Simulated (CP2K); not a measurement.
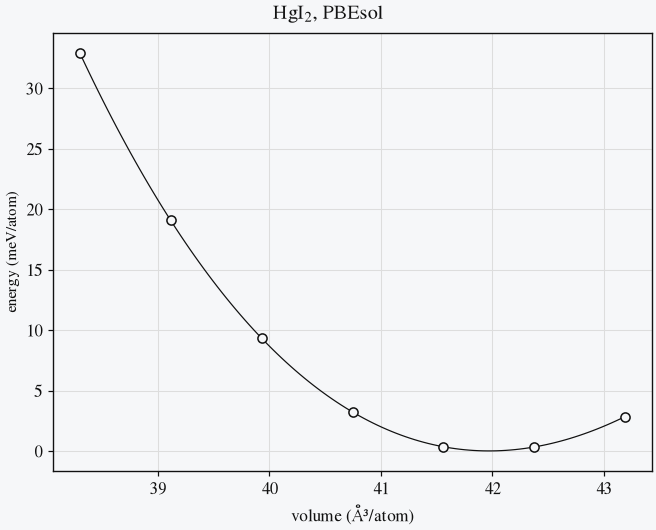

The plot gives the computed energy against volume for HgI₂, space group Cmc2_1 (No. 36).

Structure:
```yaml
crystal:
  lattice:
    - [4.39573, 0.00000, 0.00000]
    - [-1.84702, 3.98886, 0.00000]
    - [0.00000, 0.00000, 13.94300]
  atoms:
    - { symbol: Hg, position: [0.34140, 0.65860, 0.50390] }
    - { symbol: Hg, position: [0.65860, 0.34140, 0.00390] }
    - { symbol: I, position: [0.59310, 0.40690, 0.37110] }
    - { symbol: I, position: [0.40690, 0.59310, 0.87110] }
    - { symbol: I, position: [0.08940, 0.91060, 0.63680] }
    - { symbol: I, position: [0.91060, 0.08940, 0.13680] }
```

Computed with CP2K 2026.2: DFT in Gaussian orbitals with a plane-wave density, no spin polarisation; energies at scaled volumes of the given cell, shape and fractions fixed, counted from the fit's minimum, third-order Birch-Murnaghan fit. Level: PBEsol.

- k mesh: 7×7×2
- occupations: Fermi–Dirac
- smearing width: 0.05 eV
- potentials: GTH PBE with UZH TZVP basis
- density cutoff: 6123 eV
- program settings: ngrids 5, basis sets Hg TZVP-MOLOPT-PBE-GTH-q12, basis sets I TZVP-MOLOPT-PBE-GTH-q7, cutoff ry 450 Ry, rel cutoff ry 60 Ry

From this curve and the settings, what does the calculation give for the pressure at the same points?

The pressure falls from 3.16 GPa at volume 38.30 Å³/atom to −0.72 GPa at 43.19 Å³/atom, and changes sign near 41.98 Å³/atom.

| volume (Å³/atom) | pressure (GPa) |
| --- | --- |
| 38.30 | 3.16 |
| 39.12 | 2.30 |
| 39.93 | 1.54 |
| 40.75 | 0.87 |
| 41.56 | 0.27 |
| 42.38 | −0.26 |
| 43.19 | −0.72 |

Note: spin-orbit coupling left out, heavy elements; shape and atomic fractions are frozen while scaling, which makes layered, chain and framework solids too stiff.

Run time: the PBEsol equation of state behind this (6 atoms in its input) took 79 s of wall time on 4 threads of Arm Neoverse V2. The host was shared with other jobs, which can slow a run.
